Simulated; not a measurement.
# Single-point calculation of Ti

System: Ti (P6/mmm, 3 atoms in the cell).
Method: DFT, PBEsol, plane waves, PAW, no spin polarisation.

The structure derives from a Materials Project entry. Figures and captions count atoms from 1; the log counts them from 0 in places.

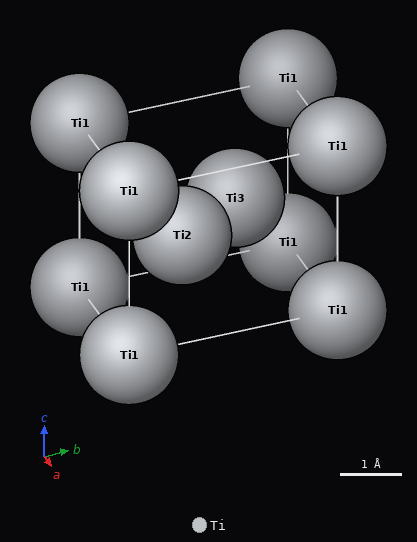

Fig. 1: The structure (spheres-only view of the cell of the calculation, set on other vectors, seen slightly off an axis; atoms are numbered from 1 in the order of the input). An atom can appear more than once, as a periodic image.

Input:
```yaml
crystal:
  lattice:
    - [4.5152900557, 0.0, 0.0]
    - [-2.2576450279, 4.8087554628, 0.0]
    - [0.0, -1.6289549232, 2.275906796]
  atoms:
    - { symbol: Ti, position: [0.0, 0.0, 0.0] }
    - { symbol: Ti, position: [0.6666666667, 0.3333333333, 0.8333333333] }
    - { symbol: Ti, position: [0.3333333333, 0.6666666667, 0.1666666667] }
basis:
  ecutwfc: 420
kpoints:
  mp_grid: { grid: [11, 9, 19] }
hamiltonian:
  xc: pbesol
scf:
  occupations: { method: gaussian, width: 0.1 }
output:
  forces: true
  eigenvalues: true
  stress: true
```

Hardware: 2 threads of Intel Xeon @ 2.50GHz (Skylake/Cascade Lake), 189 GiB of memory available, shared host.

Launched with:
```bash
dft run input.yaml --threads 2 --pin off --max-ram 5120MiB --backend cpu --events-out ev --progress --plain --runs-dir out
```

The program's output:
```
Warning: crystal.symmetry: narrowed to the stabiliser of the k-point mesh — unitary ops 24 → 2; excluded 22 operations that carry a point of the 11×9×19 mesh (shift [0, 0, 0]) off the mesh (the run samples exactly the mesh kpoints.mp_grid names, as under crystal.symmetry.detect: false, and its converged state has the mesh's symmetry, not the crystal's; ε∞, the Born charges and the force constants of a linear response (`dielectric:` by the response, `phonons.method: dfpt`) are averaged over those of the crystal's operations that the state keeps within a tolerance, where `mesh_tensors`, `unaveraged_element` or `gamma_mean_max_change_ev_ang2` stands beside them; a row that `dielectric.field_direction` solves alone is averaged likewise, with nothing beside; a Γ-centred mesh of equal divisions is mapped onto itself by every operation and keeps the whole group, as does a half-shifted one under kpoints.further_shifts: images)
Engine: dft, x86_64-unknown-linux-gnu
Pseudopotentials: kind: paw
Pseudopotential: Ti, paw, valence charge 12, recommended cutoff 420 eV (normal), Ti.paw
Functional definition: PBEsol
  exchange = pbesol_x
  correlation = pbesol_c
Crystal: 3 atoms, lattice volume = 49.417 Å³
Basis set: ecut = 420 eV, 951 PW (Γ), exchange–correlation on 64×72×40 points (8 copies of the dense FFT grid, shifted against one another)
Bands: 22, of which v1, the nominal top of the filled ones, is band 18 counted from 1 (17 counted from 0)
Symmetry: 2 space group operations
k-points: 941 of 1881
Non-local potential: Ti, projectors of the file, l = 0: 3, l = 1: 2, l = 2: 3, l = 3: 1
PAW form: soft (Blöchl's): semilocal exchange-correlation on the pseudo side does not see the compensation charge
PAW frozen core: Ti, regenerated for the run's functional, and the local potential with it (the file was generated under x = pbe(κ = 0.804, μ = 0.2195149727645171), c = pbe(β = 0.06672455060314922))
PAW one-centre angular grid: Ti, 590 points (default); XC on 64 Gauss nodes
Initial density: superposition of atomic densities (neutral atoms: chi_scale 0, normalization atom), corrected by the library's trained network
Initial wavefunctions: pseudopotential atomic-orbital guess
Functional: x = pbesol(κ = 0.804, μ = 0.12345679012345678), c = pbesol(β = 0.046)
SCF iter   1: F=—  HF=-7421.762263 eV  |F-HF|=—  |Δ(HF+E_count)|=         —  Δρ=1.30e-2  dr2=9.27e-2  ethr=1.77e-3  ⟨swp⟩=4.0  Hψ=69925  notcnv=0
preconditioner: auto → none  [metal: Δε(μ)=0.002 eV  Ē_g=2.568 eV  σ=0.100 eV  W_gap=0.01  n_scr=8 (ndim 8)  ℏωp=18.3 eV  f_vac=0.000  D(μ)=2.29/eV (n_scr^D=26)  sad-step TF]
SCF iter   2: F=—  HF=-7421.745470 eV  |F-HF|=—  |Δ(HF+E_count)|=   1.68e-2  Δρ=7.09e-3  dr2=3.43e-2  ethr=2.58e-4  ⟨swp⟩=2.0  Hψ=31541  notcnv=0
SCF iter   3: F=—  HF=-7421.739406 eV  |F-HF|=—  |Δ(HF+E_count)|=   6.06e-3  Δρ=5.48e-4  dr2=1.57e-4  ethr=9.53e-5  ⟨swp⟩=2.0  Hψ=27944  notcnv=0
SCF iter   4: F=—  HF=-7421.739438 eV  |F-HF|=—  |Δ(HF+E_count)|=   3.27e-5  Δρ=2.09e-4  dr2=2.08e-5  ethr=4.37e-7  ⟨swp⟩=2.3  Hψ=37047  notcnv=0
SCF iter   5: F=—  HF=-7421.739436 eV  |F-HF|=—  |Δ(HF+E_count)|=   2.38e-6  Δρ=2.77e-5  dr2=1.64e-7  ethr=5.78e-8  ⟨swp⟩=2.0  Hψ=36213  notcnv=0
SCF iter   6: F=-7421.739436 eV  HF=-7421.739436 eV  |F-HF|=3.48e-8  |Δ(HF+E_count)|=   2.95e-7  Δρ=7.85e-6  dr2=4.69e-8  ethr=2.78e-10  ⟨swp⟩=5.1  Hψ=78908  notcnv=0
SCF 1 converged in 6 iterations: F = -7421.739436 eV  dr2 = 4.69e-8
  greatest PAW one-centre occupation: 0.999 electrons in one spin orbital (limit 2), on the Ti atom at site 0 (counted from 0), in its partial waves of l = 0
SCF converged after 6 iterations
Free energy (F): -7421.739436 eV
Harris-Foulkes:  -7421.739436 eV  (|F-HF|=3.48e-8)
Internal energy: -7421.726481 eV  (E = F + TS)
E sigma→0 (E₀):  -7421.732958 eV
Entropy (-TS):   -0.012956 eV (-4.319 meV/atom)
Fermi energy:    13.984339 eV
--- Per-component energies (eV) ---
  E_band       = -442.580646
  E_kinetic    = 820.262269
  E_local      = -2362.043017  (includes V_loc(G=0)·N_el)
  E_nonlocal   = 28.564512
  E_hartree    = 974.540940
  E_xc         = -291.170306
  E_vxc        = -365.946890  (∫ρ·V_xc dr)
  E_paw        = -3068.065840  (= ΣΔE_a)
  E_vpaw       = -512.496526  (= ΣTr[D̂ρ^β])
  E_aug_tail   = 0.000346  (compensation charges beyond the density's cutoff)
  E_ewald      = -3524.233537
  E_core_change = 0.418153  (= ΣΔE_core)
  E_smearing   = -0.012956  (= −TS)
  E_closure    = -0.000000  (closes the sum)
  Σ components = -7421.739436   (vs F -7421.739436, Δ=0.00e0)
--- Forces (eV/Å), atoms counted from 1 ---
  atom   1  Ti     0.00000000     0.00000000     0.00000000
  atom   2  Ti    -0.00158496    -0.00137928    -0.00083113
  atom   3  Ti     0.00158496     0.00137928     0.00083113
  max |Σ_I F_I| component: 0.00e0 eV/Å
--- Stress (GPa, compression-positive) ---
       -0.039642       0.004602      -0.001346
        0.004602      -0.018062      -0.036564
       -0.001346      -0.036564       0.008710
  P = ⅓ Tr σ = -0.0163 GPa (-0.163 kbar)
--- Band table (eV; the first three rows and the last of 941) ---
  k-point 0: bands = ["-42.5575", "-42.2922", "-42.1014", "-19.0039", "-19.0039", "-18.9196", "-18.9195", "-18.5808", "-18.3612", "-18.2707", "-18.2372", "-18.2371", "7.8180", "11.9232", "13.2670", "13.2672", "13.3663", "13.3664", "13.9752", "14.6939", "15.3282", "15.3282"]
  k-point 1: bands = ["-42.5548", "-42.2902", "-42.1011", "-19.0172", "-19.0151", "-18.9011", "-18.8970", "-18.5927", "-18.3774", "-18.2847", "-18.2438", "-18.2376", "7.9170", "11.9811", "13.0875", "13.1638", "13.3471", "13.4231", "14.1022", "14.7565", "15.2791", "15.3265"]
  k-point 2: bands = ["-42.5469", "-42.2843", "-42.1001", "-19.0383", "-19.0285", "-18.8651", "-18.8526", "-18.6273", "-18.4248", "-18.3253", "-18.2608", "-18.2384", "8.2074", "12.1459", "12.8126", "13.0188", "13.1777", "13.4268", "14.3896", "14.9194", "15.1805", "15.3346"]
  k-point 940: bands = ["-42.5378", "-42.2485", "-42.1616", "-19.1428", "-19.0522", "-18.8245", "-18.6271", "-18.5536", "-18.4438", "-18.3754", "-18.3243", "-18.2274", "9.5808", "11.2176", "11.4880", "13.2310", "13.5607", "14.0143", "14.2838", "14.3755", "14.6562", "15.2181"]
```

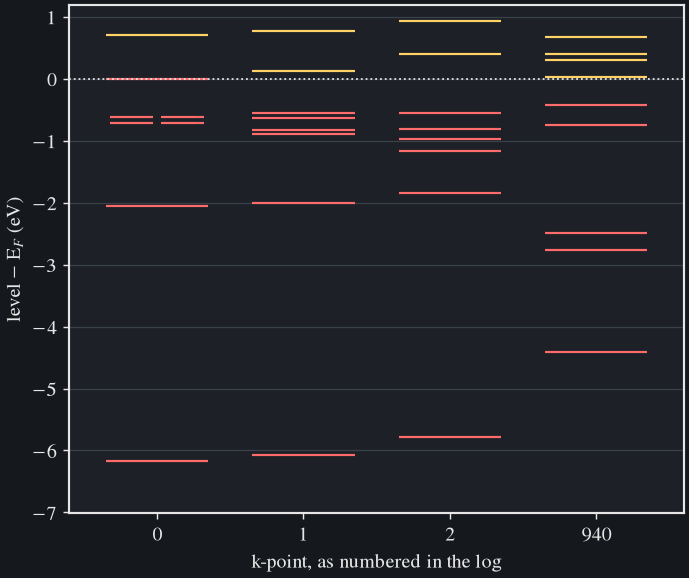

Fig. 2: Kohn–Sham levels near the Fermi level (dotted) at the few k-points that the log prints; levels within 0.02 eV of each other stand side by side. The system is metallic on the full mesh.

Summary:

```tsv
quantity	value
outcome	converged
space group (tolerance 0.01 Å)	P6/mmm (191)
electrons treated	36
free energy	−7421.7394 eV
Fermi energy	13.984 eV
gap on the k-point mesh	none (metallic)
pressure	−0.02 GPa
largest force (length of the vector)	0.002 eV/Å
wall time	50 s (CPU time 93 s)
peak memory	1 GiB
```

Settings chosen away from the usual ones: kpoints.mp_grid.grid set to [11, 9, 19] (from [9, 7, 15]). The program warns: the k-point mesh lowers the symmetry that the run can use.
